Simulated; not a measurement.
# How Si expands on heating

Si in the cubic space group Fd3̄m, with a = 5.402 Å. Computed with LDA phonons from the program in the quasi-harmonic approximation.

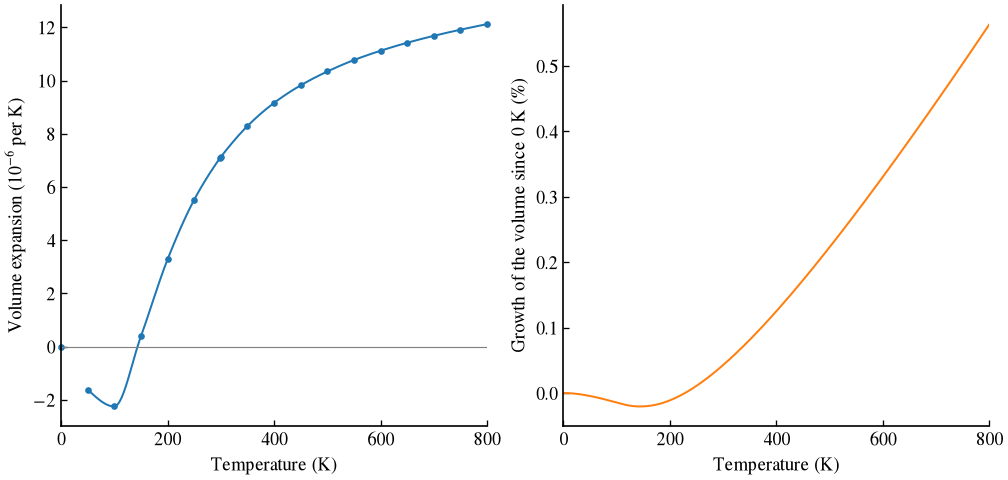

At 300 K the volume grows by 7.1 × 10⁻⁶ per kelvin, which is 2.4 × 10⁻⁶ for a length. Below about 140 K the coefficient is negative: there the crystal contracts as it warms. From 0 to 800 K the volume grows by 0.56 % in all. These are quasi-harmonic values: phonons at several volumes, no other anharmonic effects.

The crystal structure behind this run, an ordinary form of Si, was measured under non-ambient conditions.

The run (DFPT phonons and thermal expansion, LDA, Si, 2 atoms, k-mesh 12×12×12, cutoff 487.2 eV, q-mesh 4×4×4) took 6 min on 4 threads of Arm Neoverse V1, shared host.
